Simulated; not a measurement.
# Geometry relaxation of TaRu (part 1 of 2)

System: TaRu (P4/mmm, 6 atoms in the cell).
Method: DFT PBEsol, scalar-relativistic, plane waves, PAW, no spin polarisation.

The structure derives from an entry of the Crystallography Open Database. It belongs to a series of runs on one base structure; here: 0 of 3 Ta sites taken by V, cell and atoms relaxed. Figures and captions count atoms from 1; the log counts them from 0 in places.

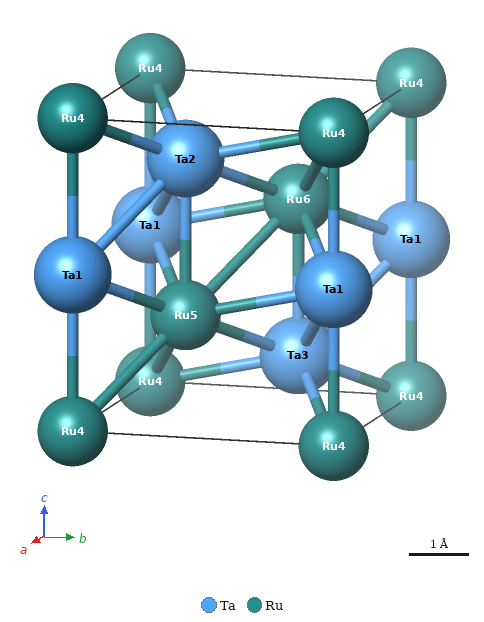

Fig. 1: The structure as given in the input (ball-and-stick view of the cell of the calculation, seen slightly off an axis; atoms are numbered from 1 in the order of the input). An atom can appear more than once, as a periodic image.

**Input file**
```yaml
crystal:
  lattice:
    - [3.0234565505, -3.0234565505, 0.0]
    - [0.0, 3.0234565505, -3.3872292745]
    - [3.0234565505, 3.0234565505, 3.3872292745]
  atoms:
    - { symbol: Ta, position: [1.0, 1.0, 0.5] }
    - { symbol: Ta, position: [0.6666666667, 0.3333333333, 0.8333333333] }
    - { symbol: Ta, position: [0.3333333333, 0.6666666667, 0.1666666667] }
    - { symbol: Ru, position: [0.0, 0.0, 0.0] }
    - { symbol: Ru, position: [0.6666666667, 0.3333333333, 0.3333333333] }
    - { symbol: Ru, position: [0.3333333333, 0.6666666667, 0.6666666667] }
basis:
  ecutwfc: 420
kpoints:
  mp_grid: { grid: [10, 10, 8] }
hamiltonian:
  xc: pbesol
scf:
  occupations: { method: gaussian, width: 0.1 }
output:
  forces: true
  stress: true
  eigenvalues: true
relax:
  adjacent_minimum: "off"
  f_tol: 0.015
  max_steps: 60
  cell: { stress_tol: 0.15 }
```

Command:
```bash
dft run input.yaml --threads 1 --pin off --max-ram 2560MiB --backend cpu --events-out ev --progress --plain --runs-dir out
```

**Output**
```
Engine: dft, aarch64-unknown-linux-gnu
Pseudopotentials: kind: paw
Pseudopotential: Ta, paw, valence charge 13, recommended cutoff 420 eV (normal), Ta.paw
Pseudopotential: Ru, paw, valence charge 16, recommended cutoff 420 eV (normal), Ru.paw
Functional definition: PBEsol
  exchange = pbesol_x
  correlation = pbesol_c
Crystal: 6 atoms, lattice volume = 92.891 Å³
Basis set: ecut = 420 eV, 1807 PW (Γ), exchange–correlation on 60×64×80 points (8 copies of the dense FFT grid, shifted against one another)
Bands: 53, of which v1, the nominal top of the filled ones, is band 44 counted from 1 (43 counted from 0)
Symmetry: 12 space group operations
Space group: P4/mmm (ITA 123), of the structure as read, at distance tolerance 4.5e-5 Å
k-points: 227 of 800
Non-local potential: Ta, projectors of the file, l = 0: 3, l = 1: 2, l = 2: 2, l = 3: 1
Non-local potential: Ru, projectors of the file, l = 0: 3, l = 1: 2, l = 2: 2, l = 3: 1
PAW form: soft (Blöchl's): semilocal exchange-correlation on the pseudo side does not see the compensation charge
PAW frozen core: Ta, regenerated for the run's functional, and the local potential with it (the file was generated under x = pbe(κ = 0.804, μ = 0.2195149727645171), c = pbe(β = 0.06672455060314922))
PAW frozen core: Ru, regenerated for the run's functional, and the local potential with it (the file was generated under x = pbe(κ = 0.804, μ = 0.2195149727645171), c = pbe(β = 0.06672455060314922))
PAW one-centre angular grid: Ta, 590 points (default); XC on 64 Gauss nodes
PAW one-centre angular grid: Ru, 590 points (default); XC on 64 Gauss nodes
Initial density: superposition of atomic densities (neutral atoms: chi_scale 0, normalization atom), corrected by the library's trained network
Initial wavefunctions: pseudopotential atomic-orbital guess
Functional: x = pbesol(κ = 0.804, μ = 0.12345679012345678), c = pbesol(β = 0.046)
SCF iter   1: F=—  HF=-46870.785746 eV  |F-HF|=—  |Δ(HF+E_count)|=         —  Δρ=9.22e-3  dr2=9.17e-2  ethr=1.77e-3  ⟨swp⟩=4.8  Hψ=39904  notcnv=0
preconditioner: auto → Kerker (q_TF=auto, 2.699 Å⁻¹)  [metal: Δε(μ)=0.003 eV  Ē_g=4.836 eV  σ=0.100 eV  W_gap=0.02  n_scr=24 (ndim 8)  ℏωp=24.1 eV  f_vac=0.000  D(μ)=6.35/eV (n_scr^D=72)]
SCF iter   2: F=—  HF=-46870.774096 eV  |F-HF|=—  |Δ(HF+E_count)|=   1.17e-2  Δρ=3.67e-3  dr2=1.32e-2  ethr=1.05e-4  ⟨swp⟩=1.5  Hψ=14056  notcnv=0  defer=1
SCF iter   3: F=—  HF=-46870.771799 eV  |F-HF|=—  |Δ(HF+E_count)|=   2.30e-3  Δρ=6.73e-4  dr2=2.71e-4  ethr=1.52e-5  ⟨swp⟩=2.0  Hψ=15830  notcnv=0  defer=1
SCF iter   4: F=—  HF=-46870.771761 eV  |F-HF|=—  |Δ(HF+E_count)|=   3.77e-5  Δρ=8.81e-5  dr2=5.89e-6  ethr=3.11e-7  ⟨swp⟩=2.0  Hψ=20639  notcnv=0  defer=1
SCF iter   5: F=—  HF=-46870.771758 eV  |F-HF|=—  |Δ(HF+E_count)|=   3.08e-6  Δρ=3.72e-5  dr2=1.74e-6  ethr=6.77e-9  ⟨swp⟩=2.0  Hψ=21521  notcnv=0  defer=1
SCF iter   6: F=-46870.771757 eV  HF=-46870.771757 eV  |F-HF|=5.61e-8  |Δ(HF+E_count)|=   3.18e-7  Δρ=8.49e-6  dr2=8.47e-8  ethr=1.15e-10  ⟨swp⟩=7.2  Hψ=51421  notcnv=0
SCF 1 converged in 6 iterations: F = -46870.771757 eV  dr2 = 8.47e-8
  greatest PAW one-centre occupation: 1.000 electrons in one spin orbital (limit 2), on the Ta atom at site 2 (counted from 0), in its partial waves of l = 0
relax step   1: F+E_penalty+E_count = -46870.77175738 eV  Δ(F+E_penalty+E_count) = +0.000e0 eV  max|allowed force component| = 5.671e-27 eV/Å  Δτ_max = 0.0000 Å  P = +0.113 GPa  Ω = 92.891 Å³  (6 SCF iters, dr2 threshold 1.00e-7 eV, accepted)
Crystal: 6 atoms, lattice volume = 93.047 Å³
Basis set: ecut = 420 eV, 1811 PW (Γ), exchange–correlation on 60×64×80 points (8 copies of the dense FFT grid, shifted against one another)
Initial density: handed on by an earlier stage of this run
Initial wavefunctions: those handed on with the density
iter 1 solved again at ethr=3.79e-7 eV; its pass at ethr=3.10e-3 eV (dr2=3.30e-4 eV) is discarded
SCF iter   1: F=—  HF=-46870.771421 eV  |F-HF|=—  |Δ(HF+E_count)|=         —  Δρ=9.12e-4  dr2=3.48e-4  ethr=3.79e-7  ⟨swp⟩=2.0  Hψ=61655  notcnv=0
preconditioner: auto → Kerker (q_TF=auto, 2.698 Å⁻¹)  [metal: Δε(μ)=0.002 eV  Ē_g=4.828 eV  σ=0.100 eV  W_gap=0.01  n_scr=24 (ndim 8)  ℏωp=24.0 eV  f_vac=0.000  D(μ)=6.19/eV (n_scr^D=60)]
SCF iter   2: F=—  HF=-46870.771386 eV  |F-HF|=—  |Δ(HF+E_count)|=   3.49e-5  Δρ=5.33e-4  dr2=1.27e-4  ethr=3.79e-7  ⟨swp⟩=1.0  Hψ=12031  notcnv=0
SCF iter   3: F=—  HF=-46870.771364 eV  |F-HF|=—  |Δ(HF+E_count)|=   2.20e-5  Δρ=4.38e-5  dr2=8.29e-7  ethr=1.46e-7  ⟨swp⟩=2.2  Hψ=14044  notcnv=0
iter 4 did not close the SCF: its close was put off for the readings that it lacked (scf_convergence_deferred on its scf_iter line)
SCF iter   4: F=-46870.771364 eV  HF=-46870.771364 eV  |F-HF|=1.88e-8  |Δ(HF+E_count)|=   1.02e-7  Δρ=8.96e-6  dr2=4.65e-8  ethr=9.52e-10  ⟨swp⟩=2.5  Hψ=21642  notcnv=0
iter 5 did not close the SCF: its close was put off for the readings that it lacked (scf_convergence_deferred on its scf_iter line)
SCF iter   5: F=-46870.771364 eV  HF=-46870.771364 eV  |F-HF|=9.46e-10  |Δ(HF+E_count)|=   7.41e-9  Δρ=2.04e-6  dr2=2.19e-9  ethr=5.34e-11  ⟨swp⟩=2.1  Hψ=16897  notcnv=0
SCF iter   6: F=-46870.771364 eV  HF=-46870.771364 eV  |F-HF|=4.37e-11  |Δ(HF+E_count)|=  4.07e-10  Δρ=4.11e-7  dr2=1.28e-10  ethr=2.52e-12  ⟨swp⟩=1.6  Hψ=33603  notcnv=0
the search or the solves at the SCF's close seem to have found levels that the self-consistency loop had missed (the run counts 1). By its estimate they hold under 1e-12 electrons; where the run keeps them, the occupations were computed again with them
SCF 2 converged in 6 iterations: F = -46870.771364 eV  dr2 = 1.28e-10
relax step   2: F+E_penalty+E_count = -46870.77136396 eV  Δ(F+E_penalty+E_count) = +3.934e-4 eV  max|allowed force component| = 2.567e-27 eV/Å  Δτ_max = 0.0000 Å  P = -0.392 GPa  Ω = 93.047 Å³  energy of the carried Pulay correction = -6.751e-5 eV  (6 SCF iters, dr2 threshold 3.97e-7 eV, rejected (line search))
Crystal: 6 atoms, lattice volume = 92.899 Å³
iter 1 solved again at ethr=4.21e-7 eV; its pass at ethr=3.10e-3 eV (dr2=3.67e-4 eV) is discarded
SCF iter   1: F=—  HF=-46870.772261 eV  |F-HF|=—  |Δ(HF+E_count)|=         —  Δρ=5.65e-4  dr2=2.24e-4  ethr=4.21e-7  ⟨swp⟩=3.0  Hψ=55609  notcnv=0
preconditioner: auto → Kerker (q_TF=auto, 2.699 Å⁻¹)  [metal: Δε(μ)=0.004 eV  Ē_g=4.834 eV  σ=0.100 eV  W_gap=0.03  n_scr=24 (ndim 8)  ℏωp=24.1 eV  f_vac=0.000  D(μ)=6.32/eV (n_scr^D=72)]
SCF iter   2: F=—  HF=-46870.772239 eV  |F-HF|=—  |Δ(HF+E_count)|=   2.22e-5  Δρ=3.16e-4  dr2=6.38e-5  ethr=2.57e-7  ⟨swp⟩=1.0  Hψ=12031  notcnv=0
SCF iter   3: F=—  HF=-46870.772232 eV  |F-HF|=—  |Δ(HF+E_count)|=   6.78e-6  Δρ=3.52e-5  dr2=8.32e-7  ethr=7.33e-8  ⟨swp⟩=2.0  Hψ=12939  notcnv=0
SCF iter   4: F=—  HF=-46870.772232 eV  |F-HF|=—  |Δ(HF+E_count)|=   3.09e-7  Δρ=7.89e-6  dr2=3.14e-8  ethr=9.56e-10  ⟨swp⟩=2.0  Hψ=16077  notcnv=0
SCF iter   5: F=—  HF=-46870.772232 eV  |F-HF|=—  |Δ(HF+E_count)|=   4.41e-9  Δρ=1.30e-6  dr2=8.27e-10  ethr=3.61e-11  ⟨swp⟩=2.0  Hψ=18525  notcnv=0
SCF iter   6: F=-46870.772232 eV  HF=-46870.772232 eV  |F-HF|=4.37e-11  |Δ(HF+E_count)|=  1.31e-10  Δρ=3.18e-7  dr2=9.98e-11  ethr=1.00e-12  ⟨swp⟩=4.1  Hψ=40525  notcnv=0
the search or the solves at the SCF's close seem to have found levels that the self-consistency loop had missed (the run counts 1). By its estimate they hold under 1e-12 electrons; where the run keeps them, the occupations were computed again with them
SCF 3 converged in 6 iterations: F = -46870.772232 eV  dr2 = 9.98e-11
relax step   3: F+E_penalty+E_count = -46870.77223205 eV  Δ(F+E_penalty+E_count) = -4.747e-4 eV  max|allowed force component| = 4.164e-27 eV/Å  Δτ_max = 0.0000 Å  P = +0.067 GPa  Ω = 92.899 Å³  energy of the carried Pulay correction = -8.247e-6 eV  (6 SCF iters, accepted)
Initial wavefunctions: pseudopotential atomic-orbital guess (no wavefunctions were taken with the density)
iter 1 solved again at ethr=3.85e-8 eV; its pass at ethr=3.10e-3 eV (dr2=3.35e-5 eV) is discarded
SCF iter   1: F=—  HF=-46870.772237 eV  |F-HF|=—  |Δ(HF+E_count)|=         —  Δρ=5.42e-6  dr2=3.43e-9  ethr=3.85e-8  ⟨swp⟩=3.8  Hψ=75115  notcnv=0
eigensolver tolerance schedule: the retry pair's looser diagonalisation over-reported the residual by 9747.87 of it (diagonalisation noise at 0.14 of the residual, at the tolerance the schedule requests for it); recorded, not acted on — ethr = c·dr2/N_el stays at c = 1.0e-1
preconditioner: auto → Kerker (q_TF=auto, 2.699 Å⁻¹)  [metal: Δε(μ)=0.004 eV  Ē_g=4.835 eV  σ=0.100 eV  W_gap=0.02  n_scr=24 (ndim 8)  ℏωp=24.1 eV  f_vac=0.000  D(μ)=6.32/eV (n_scr^D=72)]
SCF iter   2: F=—  HF=-46870.772242 eV  |F-HF|=—  |Δ(HF+E_count)|=   4.90e-6  Δρ=2.71e-6  dr2=7.52e-10  ethr=3.95e-12  ⟨swp⟩=3.0  Hψ=25831  notcnv=0
iter 3 did not close the SCF: its close was put off for the readings that it lacked (scf_convergence_deferred on its scf_iter line)
SCF iter   3: F=-46870.772242 eV  HF=-46870.772242 eV  |F-HF|=0.00e0  |Δ(HF+E_count)|=  8.22e-10  Δρ=3.30e-7  dr2=2.44e-11  ethr=1.00e-12  ⟨swp⟩=2.8  Hψ=21911  notcnv=0
iter 4 did not close the SCF: its close was put off for the readings that it lacked (scf_convergence_deferred on its scf_iter line)
SCF iter   4: F=-46870.772242 eV  HF=-46870.772242 eV  |F-HF|=7.28e-12  |Δ(HF+E_count)|=  1.46e-11  Δρ=7.67e-8  dr2=1.75e-12  ethr=1.00e-12  ⟨swp⟩=1.0  Hψ=12031  notcnv=0
iter 5 did not close the SCF: its close was put off for the readings that it lacked (scf_convergence_deferred on its scf_iter line)
SCF iter   5: F=-46870.772242 eV  HF=-46870.772242 eV  |F-HF|=2.18e-11  |Δ(HF+E_count)|=    0.00e0  Δρ=9.58e-9  dr2=6.37e-14  ethr=1.00e-12  ⟨swp⟩=1.0  Hψ=12031  notcnv=0
iter 6 did not close the SCF: its close was put off for the readings that it lacked (scf_convergence_deferred on its scf_iter line)
SCF iter   6: F=-46870.772242 eV  HF=-46870.772242 eV  |F-HF|=7.28e-12  |Δ(HF+E_count)|=  1.46e-11  Δρ=2.21e-9  dr2=5.18e-15  ethr=1.00e-12  ⟨swp⟩=1.0  Hψ=12031  notcnv=0
SCF iter   7: F=-46870.772242 eV  HF=-46870.772242 eV  |F-HF|=1.46e-11  |Δ(HF+E_count)|=  1.46e-11  Δρ=5.36e-10  dr2=2.46e-16  ethr=1.00e-12  ⟨swp⟩=1.1  Hψ=25021  notcnv=0
SCF 4 converged in 7 iterations: F = -46870.772242 eV  dr2 = 2.46e-16
relax step   4: F+E_penalty+E_count = -46870.77224153 eV  Δ(F+E_penalty+E_count) = -9.484e-6 eV  max|allowed force component| = 7.544e-27 eV/Å  Δτ_max = 0.0000 Å  P = +0.067 GPa  Ω = 92.899 Å³  stress off target by 9.04e-2 GPa  SCF on the basis re-selected at this cell (its energy is not comparable with the rows above)  (7 SCF iters)
```

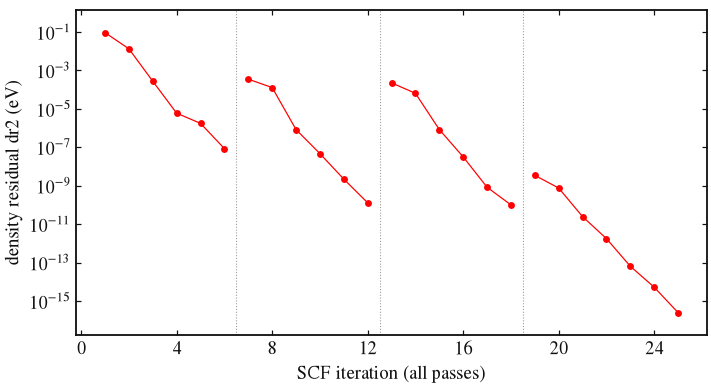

Fig. 2: Convergence of the self-consistent field: density residual dr2 against the SCF iteration. The dotted lines part the SCF passes of the relaxation: geometry steps, rejected trials and re-solves on a re-selected basis. The passes take 6, 6, 6 and 7 iterations.

Cost: the PBEsol cell relaxation behind this (6 atoms in its input) took 4.7 min (wall time) on one thread of Arm Neoverse V2, with a peak memory of 0.94 GiB. The host was shared, so the time is rough. The program was a development build.
